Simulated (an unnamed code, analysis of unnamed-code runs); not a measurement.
# Where V_Br puts its levels in the gap of LiBr (Fm-3m)

Wanted: the transition levels of a vacancy in LiBr (Fm-3m), from a cell of 90 host atoms with 1 Br taken out.

Method: place-levels on PBE runs: charge-transition levels and formation energies with image-charge correction and potential alignment at the atomic sites, in the unnamed code.

**1. Set-up**

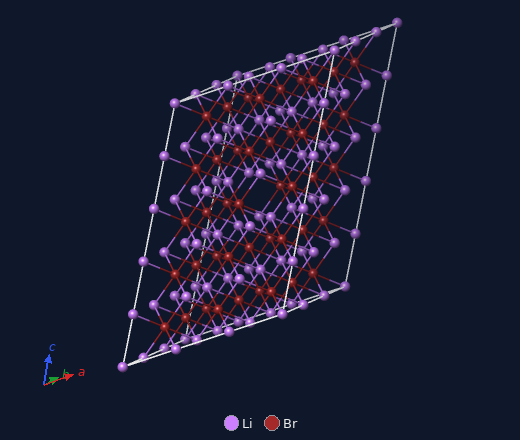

The cell as given, slightly off an axis (lithium purple, bromine red). Bonds to atoms that aren't drawn are left out. Some periodic images of atoms are drawn too.

The cell holds 89 atoms: 45 Li and 44 Br. Cell: a = 11.686 Å, b = 11.686 Å, c = 19.477 Å, α = 60.0°, β = 60.0°, γ = 60.0°. It derives from LiBr (space group Fm-3m). Nearest the centre at fractional (0.500, 0.500, 0.500): Li56 at 2.75 Å, Li76 at 2.75 Å, Li84 at 2.75 Å, Li46 at 2.75 Å, Li54 at 2.75 Å, Li74 at 2.75 Å, Br47 at 3.90 Å, Br18 at 3.90 Å.

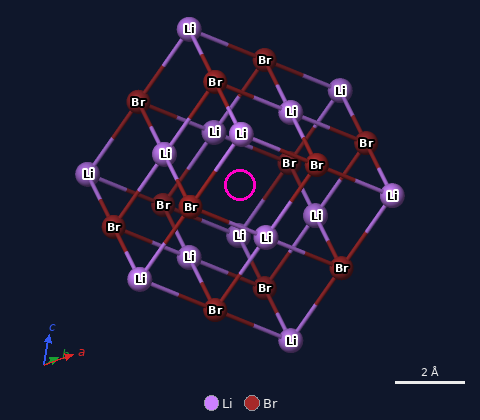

The atoms within 5 Å of the centre. A ring marks the centre wherever it is empty.

Coordinates:

```xyz
89
Lattice="0.0000 8.2633 8.2633 8.2633 0.0000 8.2633 13.7722 13.7722 0.0000" Properties=species:S:1:pos:R:3 pbc="T T T"
Li    0.0000    0.0000    0.0000
Br    2.7544    2.7544    2.7544
Li    2.7544    2.7544    0.0000
Br    5.5089    5.5089    2.7544
Li    5.5089    5.5089    0.0000
Br    8.2633    8.2633    2.7544
Li    8.2633    8.2633    0.0000
Br   11.0178   11.0178    2.7544
Li   11.0178   11.0178    0.0000
Br   13.7722   13.7722    2.7544
Li    2.7544    0.0000    2.7544
Br    5.5089    2.7544    5.5089
Li    5.5089    2.7544    2.7544
Br    8.2633    5.5089    5.5089
Li    8.2633    5.5089    2.7544
Br   11.0178    8.2633    5.5089
Li   11.0178    8.2633    2.7544
Br   13.7722   11.0178    5.5089
Li   13.7722   11.0178    2.7544
Br   16.5266   13.7722    5.5089
Li    5.5089    0.0000    5.5089
Br    8.2633    2.7544    8.2633
Li    8.2633    2.7544    5.5089
Br   11.0178    5.5089    8.2633
Li   11.0178    5.5089    5.5089
Br   13.7722    8.2633    8.2633
Li   13.7722    8.2633    5.5089
Br   16.5266   11.0178    8.2633
Li   16.5266   11.0178    5.5089
Br   19.2811   13.7722    8.2633
Li    0.0000    2.7544    2.7544
Br    2.7544    5.5089    5.5089
Li    2.7544    5.5089    2.7544
Br    5.5089    8.2633    5.5089
Li    5.5089    8.2633    2.7544
Br    8.2633   11.0178    5.5089
Li    8.2633   11.0178    2.7544
Br   11.0178   13.7722    5.5089
Li   11.0178   13.7722    2.7544
Br   13.7722   16.5266    5.5089
Li    2.7544    2.7544    5.5089
Br    5.5089    5.5089    8.2633
Li    5.5089    5.5089    5.5089
Br    8.2633    8.2633    8.2633
Li    8.2633    8.2633    5.5089
Li   11.0178   11.0178    5.5089
Br   13.7722   13.7722    8.2633
Li   13.7722   13.7722    5.5089
Br   16.5266   16.5266    8.2633
Li    5.5089    2.7544    8.2633
Br    8.2633    5.5089   11.0178
Li    8.2633    5.5089    8.2633
Br   11.0178    8.2633   11.0178
Li   11.0178    8.2633    8.2633
Br   13.7722   11.0178   11.0178
Li   13.7722   11.0178    8.2633
Br   16.5266   13.7722   11.0178
Li   16.5266   13.7722    8.2633
Br   19.2811   16.5266   11.0178
Li    0.0000    5.5089    5.5089
Br    2.7544    8.2633    8.2633
Li    2.7544    8.2633    5.5089
Br    5.5089   11.0178    8.2633
Li    5.5089   11.0178    5.5089
Br    8.2633   13.7722    8.2633
Li    8.2633   13.7722    5.5089
Br   11.0178   16.5266    8.2633
Li   11.0178   16.5266    5.5089
Br   13.7722   19.2811    8.2633
Li    2.7544    5.5089    8.2633
Br    5.5089    8.2633   11.0178
Li    5.5089    8.2633    8.2633
Br    8.2633   11.0178   11.0178
Li    8.2633   11.0178    8.2633
Br   11.0178   13.7722   11.0178
Li   11.0178   13.7722    8.2633
Br   13.7722   16.5266   11.0178
Li   13.7722   16.5266    8.2633
Br   16.5266   19.2811   11.0178
Li    5.5089    5.5089   11.0178
Br    8.2633    8.2633   13.7722
Li    8.2633    8.2633   11.0178
Br   11.0178   11.0178   13.7722
Li   11.0178   11.0178   11.0178
Br   13.7722   13.7722   13.7722
Li   13.7722   13.7722   11.0178
Br   16.5266   16.5266   13.7722
Li   16.5266   16.5266   11.0178
Br   19.2811   19.2811   13.7722
```

Screening for the image-charge correction: ε∞ = 3.56, ε0 = 12.63, from a response run on this crystal (DFPT, PBEsol) at that run's own cell.

The cell's shortest repeat is 11.7 Å.

**2. What was run first**

Levels follow from differences of total energies between charge states, each relaxed by itself.

Random displacements of about 0.05 Å break the site symmetry at the start, so that the relaxation can reach a distorted minimum if there is one. Forces are taken at the zone centre alone. The cell holds 1 electron fewer than the neutral one, with a uniform background that keeps it neutral on the whole.

The sampling was tested on the host first: at the k-points planned (1x1x1 Gamma-centred) its energy lies 0.018 eV an atom from the dense-mesh value, under the bound of 0.02 eV set for this test; that bounds the host's error, not the defect's.

One of the inputs; charge, spin and start change from state to state.

Input file qp1.relax_smeared/input.yaml:

```yaml
crystal:
  lattice:
    - [0.0, 2.75444022, 2.75444022]
    - [2.75444022, 0.0, 2.75444022]
    - [2.75444022, 2.75444022, 0.0]
  atoms:
    - { symbol: Li, position: [0.0, 0.0, 0.0] }
    - { symbol: Br, position: [0.5, 0.5, 0.5] }
  supercell: [3, 3, 5]
  defects: [{ vacancy: 45 }]
total_charge: 1
basis:
  ecutwfc: 420
  xc_grid: 2
hamiltonian:
  xc: pbe
kpoints:
  mp_grid: { grid: [1, 1, 1] }
scf:
  occupations: { method: fermi_dirac, width: 0.01 }
  max_iter: 80
output:
  forces: true
  charged_corrections: { epsilon: 3.56, static_epsilon: 12.63 }
relax:
  f_tol: 0.01
  max_steps: 80
  random_displacement: { amplitude: 0.05, seed: 7 }
checkpoint:
  write: "../qp1.relax_smeared.run"
  compress: false
  write_wavefunctions: true
  write_every: 100000
```

Started as:

```bash
dft run input.yaml --threads 4 --pin off --max-ram 7536MiB --backend cpu --events-out ev --progress --plain --runs-dir out
```

The run of this state that the levels use, under PBE:

Input file qp1.point/input.yaml:

```yaml
crystal:
  checkpoint: "../qp1.relax_smeared.run"
  host: checkpoint
total_charge: 1
basis:
  ecutwfc: 420
  xc_grid: 2
hamiltonian:
  xc: pbe
kpoints:
  mp_grid: { grid: [1, 1, 1] }
scf:
  occupations: { method: fermi_dirac, width: 0.01 }
  max_iter: 80
output:
  forces: true
  eigenvalues: true
  charged_corrections:
    epsilon: 3.56
    static_epsilon: 12.63
    defect_position: [0.5, 0.5, 0.5]
  eigenstates: { localisation: true }
  populations: true
  band_densities: [{ bands: [v1, v1] }, { bands: [c1, c1] }]
  write_density: true
  write_potential: true
  volumetric_format: npy
  elf: true
checkpoint:
  read: "../qp1.relax_smeared.run"
  write: "../qp1.point.run"
  compress: false
  write_wavefunctions: false
  write_every: 100000
```

Relaxations under PBE at the zone centre alone; times on 4 threads of Intel Xeon Platinum 8488C (Sapphire Rapids), shared host:

```csv
charge,moment (μB),occupations,outcome,steps,largest displacement against the far atoms (Å),time
+1,0,fermi-dirac,converged,5,0.32,32 s
0,1,fermi-dirac,converged,5,0.03,66 s
```

Single points under PBE at the zone centre alone; times on 4 threads of Intel Xeon Platinum 8488C (Sapphire Rapids), shared host:

```csv
charge,moment (μB),occupations,outcome,time
+1,0,fermi-dirac,converged,6.7 s
0,1,fermi-dirac,converged,20 s
```

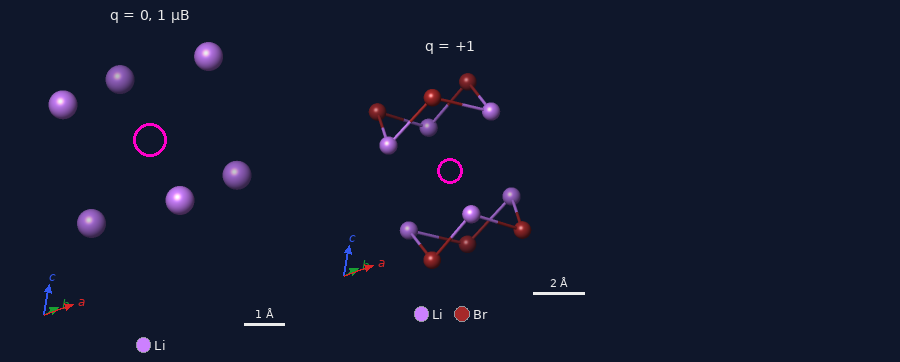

The structures near the centre after relaxation with PBE, by charge. A ring marks the centre wherever it is empty. Bonds to atoms that aren't drawn are left out.

Distances (Å) from the ideal centre to the nearest atoms after relaxation with PBE:

```csv
charge,moment (μB),1.,2.,3.,4.,5.,6.
0,1,Li 2.74,Li 2.74,Li 2.74,Li 2.74,Li 2.74,Li 2.74
+1,0,Li 3.07,Li 3.07,Li 3.07,Li 3.07,Li 3.07,Li 3.07
```

**3. Placing the levels, PBE**

A charged cell interacts with its images and the background, and its potential has another zero than the host's. place-levels removes the first by a point-charge model, screened by the static dielectric constant since the ions have relaxed around the charge, and the second by comparing potentials at atoms far from the defect.

The host is a run of the defect-free crystal in the same cutoffs, grids and k-points, so that basis and sampling errors cancel in part in the differences. Its band edges come from a run of the primitive cell that searches the zone for them. The host is run in a cell of 18 atoms on a matching mesh. Chemical potentials are energies per atom of Br (solid Br2 (Cmce)), run with the same functional and cutoff.

Input file levels.point.yaml:

```yaml
host:
  run: host.point.run
  levels_from: { run: edges.point.run }
states: [qp1.point.run, q0_M1.point.run]
geometry_from:
  qp1.point.run: qp1.relax_smeared.run
  q0_M1.point.run: q0_M1.relax_smeared.run
chemical_potentials:
  Br:
    energy: -2783.181361
    dataset: "<sha256 of the dataset>"
epsilon: 3.56
static_epsilon: 12.63
vertical:
  - { from: qp1.point.run, to: qp1.point_neutral.run }
```

Started as:

```bash
dft place-levels levels.point.yaml -- --threads 4 --pin off --max-ram 7536MiB
```

Numbers of over 12 decimals in the logs are rounded to 6 here.

The log of the run:

```text
[... repeated set-up lines and file paths are left out, and long positions are rounded to six places ...]
(+1/0) 3.900 eV above the valence edge, 1.014 eV under the conduction edge
formation energy of charge +1: -0.175 eV with the Fermi level at the valence edge
formation energy of charge 0: +3.725 eV with the Fermi level at the valence edge
vertical +1 to 0: no energy, since no alignment is typed
  the change from vertical[0].from (qp1.point.run) to vertical[0].to (qp1.point_neutral.run): by its potential at epsilon 3.56 it stands at 0.500 0.500 0.500, with an rms radius of about 2.8 Å (1.3 1.3 2.2 Å across the planes of the cell's vectors); [...]
  edges by pbe of host.levels_from (edges.point.run), its mesh sampled to repeats of 35.06 Å (the valence edge -0.017 eV and the conduction edge -0.014 eV from those of the host's own run), gap 4.915 eV; the host is sampled to repeats of 11.69 Å
  the defect's cells are sampled to repeats of 11.69 Å, like sampling
  charge +1: -131810.5374 eV with its correction of -0.028 eV, at epsilon 12.63, aligned at sites: -0.1532 eV, mean over 57 atomic sites at or beyond 5.84 Å from the defect at [0.5000, 0.5000, 0.5000], with +0.000000 for the charge's moments and without [...]
  charge 0: +0.000 eV for its dipole among its images, +0.000 omitted
  of states[0] (qp1.point.run): its only k-point is the zone centre, where a defect's energies can be off by tenths of an eV or more: see "From the zone centre to a mesh" in the quickstart; [...]
  of states[1] (q0_M1.point.run): its only k-point is the zone centre, where a defect's energies can be off by tenths of an eV or more: see "From the zone centre to a mesh" in the quickstart; stability_check_not_made
  of vertical[0].from (qp1.point.run): its only k-point is the zone centre, where a defect's energies can be off by tenths of an eV or more: see "From the zone centre to a mesh" in the quickstart; [...]
  of vertical[0].to (qp1.point_neutral.run): its only k-point is the zone centre, where a defect's energies can be off by tenths of an eV or more: see "From the zone centre to a mesh" in the quickstart; [...]
```

Wall time 0.19 s (4 threads of Intel Xeon Platinum 8488C (Sapphire Rapids), shared host).

Levels between the charges placed, in eV above the valence top:

```csv
,gap (eV),(+1/0)
PBE,4.91,3.90
```

Corrections by state:

```csv
charge,moment (μB),image terms and alignment (eV),band filling (eV),ε used,"over the lowest of its charge, as the program ranks them, band filling apart (eV)"
+1,0.0,-0.028,-,12.63,0.000
0,1.0,0.000,-,-,0.000
```

The charged structures listed were also run neutral, and place-levels reads from each pair, by the potential or the spins, how wide the charge is by which they differ; that can be the carrier of either run.

```csv
charge,rms radius (Å),spread where it is widest against the cell (Å),wide from (Å),reading
+1,2.8,2.19,2.75,narrow
```

The neutral runs of these pairs need not share the spin of the lowest neutral state, and very wide values only mean spread over the cell.

From the program's caveats on the states, each cut to its opening words:

- charge +1, 0 (1 μB): its only k-point is the zone centre, where a defect's energies can be off by tenths of an eV or more
- charge +1: its displacements don't fall off away from the defect: farther atoms stand 0.034 Å off the host's places
- charge 0 (1 μB): flagged: stability check not made

Chemical potentials of the elements' reference phases, run alike. Formation energy by charge state (elemental references; gap 4.91 eV):

```csv
charge,at valence top (eV),at conduction bottom (eV),correction included (eV)
+1,-0.17,4.74,-0.03
0,3.73,3.73,0.00
```

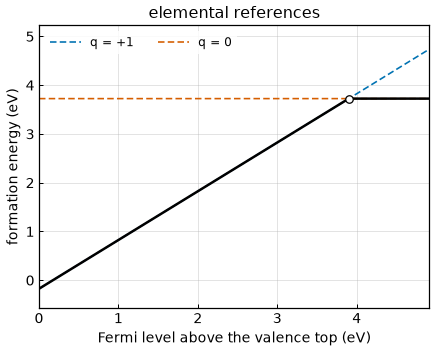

Formation energy against Fermi level; the thick line follows the lowest charge state and circles mark the transition levels.

The charge transition levels (eV, zero at the valence-band top of the host):

```csv
,conduction bottom,valence top
V_Br,4.91,0.00
```

```csv
,level,energy (eV)
V_Br,(+1/0),3.90
```

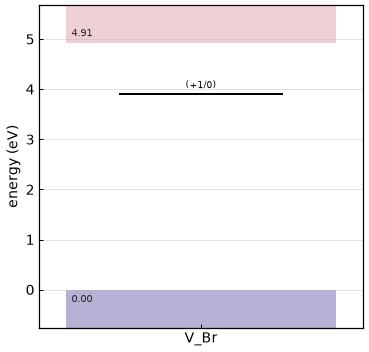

Charge transition levels. Shaded: valence and conduction bands.

**4. Results**

```json
{"gap of the host": "4.91 eV (PBE)", "level (plus 1/0)": "3.90 eV above the valence top", "lowest of the charges placed, just above the valence top (0.02 eV)": "+1", "lowest of the charges placed, just below the conduction bottom (0.02 eV)": "0", "lowest formation energy at mid-gap of the charges run, elemental references": "2.28 eV"}
```

**Reading.** Of the charges placed (0 and +1), the lowest changes at 3.90 eV (+1/0) above the valence top, in a gap of 4.91 eV. Charges above +1 and below 0 were not placed, so these runs say nothing of levels that involve them. States placed: +1 at 0 μB; 0 at 1 μB. Other spin states or structures, where not listed, weren't placed. Keep in mind: sampling at the zone centre alone can move energies of charged and open-shell states by tenths of an eV or more in cells of this size; PBE makes the gap too small and tends to spread out bound carriers.

[Logs are printed without paths, hosts, clocks, repeated set-up lines and the standing remarks that a program may print on its own settings, such as how far it seeks lower states.]

[Hosts, paths, dates, database ids (printed as entryN), source tags and the programs' standing remarks are cut or masked in the printed files.]

[Where a table of states has a column of steps, it counts the stored structures, which are thinned; the runs took as many ionic steps or more.]

[A defect's name tells the site on which it was built; relaxed atoms can leave that site.]

[For some hosts the program warned that the k-mesh of the response run may be too coarse for force constants and the static dielectric constant; such warnings are not shown here.]
